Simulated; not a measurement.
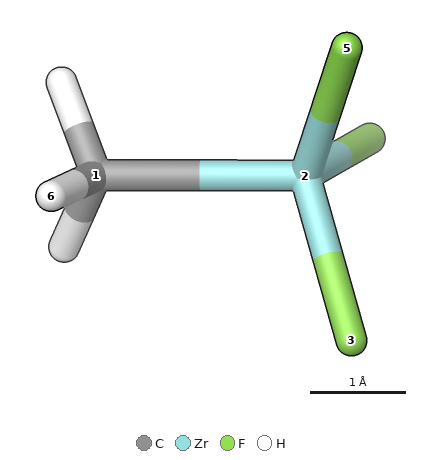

The structure as given in the input (stick view, seen on its broad side; atoms are numbered from 1 in the order of the input). Sticks mark near contacts. Bond lengths as drawn: C–H 1.10 Å, C–Zr 2.20 Å and F–Zr 1.90 Å.

## Single-point calculation, with input and output: CH3F3Zr

CH3F3Zr, computed with RKS r2SCAN/def2-mTZVP.

Some settings of this run were made unusual or wrong on purpose. The geometry comes from this level: PBE0-D4/def2-TZVP. Figures and captions count atoms from 1; the log counts them from 0 in places.

**Input file**
```yaml
crystal:
  periodic: [false, false, false]
  atoms:
    - {symbol: C, position_ang: [-0.993039, -0.177684, 0.564721]}
    - {symbol: Zr, position_ang: [0.899205, 0.160832, -0.511367]}
    - {symbol: F, position_ang: [2.238903, -0.789562, 0.441045]}
    - {symbol: F, position_ang: [0.649276, -0.514571, -2.268197]}
    - {symbol: F, position_ang: [1.199339, 2.035625, -0.497215]}
    - {symbol: H, position_ang: [-0.930154, 0.186969, 1.596284]}
    - {symbol: H, position_ang: [-1.240199, -1.244774, 0.600260]}
    - {symbol: H, position_ang: [-1.823342, 0.343175, 0.074470]}
basis:
  gaussian: {orbitals: def2-mTZVP, final_grid: {core_spheres: 1, valence_spheres: 1, degree: 1}}
hamiltonian: {xc: {name: r2SCAN}}
scf: {lower_state_search: off}
output: {forces: true}
```

Machine: 4 threads of Arm Neoverse V1, 23 GiB of memory available, shared host.

Launched with:
```bash
dft run in.yaml --threads 4 --pin off --events-out ev --progress --plain --max-ram 10444MiB
```

**The program's output**
```
Functional definition: r2SCAN
  name "r2SCAN"
  cite "Furness, Kaplan, Ning, Perdew & Sun, J. Phys. Chem. Lett. 11, 8208 (2020) doi:10.1021/acs.jpclett.0c02405"
  cite "Furness, Kaplan, Ning, Perdew & Sun, J. Phys. Chem. Lett. 11, 9248 (2020) doi:10.1021/acs.jpclett.0c03077"
  parent r2scan
  parameter k0 = 0.174
  parameter k1 = 0.065
  parameter a1 = 4.9479
  exchange = r2scan_x(k0 = k0, k1 = k1, a1 = a1)
  correlation = r2scan_c
these checks for a lower state are left out or cut short: stability, starts, cluster_reference, orbital_swaps, neighbouring_geometries, increment
1066 factors; their error is unknown
mean field evaluation 1: about -10509.9483 eV, gradient 9.0e1 eV
mean field evaluation 2: about -10435.1341 eV, gradient 2.3e2 eV
mean field evaluation 4: about -10523.8127 eV, gradient 1.7e1 eV
mean field evaluation 8: about -10492.4891 eV, gradient 3.0e2 eV
mean field evaluation 16: about -10610.3895 eV, gradient 4.7e1 eV
a density is far from that of the atoms, so the factors are made again for it
1272 factors; integrals over basis functions are off by at most 7.1e-4 eV
mean field evaluation 32: about -10524.3176 eV, gradient 2.8e0 eV
mean field -10623.24623207 eV, -390.3970983338 hartree, gradient 2.8e-6 eV, S^2 0.000000; 0 other end points of the search recorded, 0 dependent functions left out
the calculation of the forces begins
reference -10623.24625609 eV, -390.3970992165 hartree; 24, 24 occupied and 94, 94 virtual orbitals, 1272 factors
Total energy: -10623.24625609 eV, -390.3970992165 hartree
Atom 0 at    -0.993039    -0.177684     0.564721 Å, force  -281.207187   -97.533754   225.948937 eV/Å
Atom 1 at     0.899205     0.160832    -0.511367 Å, force   353.468112    74.512168  -217.693281 eV/Å
Atom 2 at     2.238903    -0.789562     0.441045 Å, force    20.479663   -14.402669    13.918520 eV/Å
Atom 3 at     0.649276    -0.514571    -2.268197 Å, force   -13.328881    -3.049492    -4.381979 eV/Å
Atom 4 at     1.199339     2.035625    -0.497215 Å, force   -10.237428     9.077002     4.002056 eV/Å
Atom 5 at    -0.930154     0.186969     1.596284 Å, force   -25.506315    45.279474     8.425109 eV/Å
Atom 6 at    -1.240199    -1.244774     0.600260 Å, force   -36.956759   -13.921002   -32.329358 eV/Å
Atom 7 at    -1.823342     0.343175     0.074470 Å, force    -6.711205     0.038273     2.109996 eV/Å
Dipole moment:    -0.335747     0.606880    -0.656827 e Å
Checks for a lower state left out: stability, starts, cluster_reference, orbital_swaps, neighbouring_geometries, increment
```

**What the run reported**

```csv
quantity,value
outcome,converged
total energy,−10623.2463 eV
largest force (length of the vector),421.761 eV/Å
dipole moment,4.59 D
wall time,4 s (CPU time 14 s)
peak memory,0.21 GiB
```

A setting was made wrong on purpose: grid. The run converged all the same; its numbers are those of the faulty input and shouldn't be used.
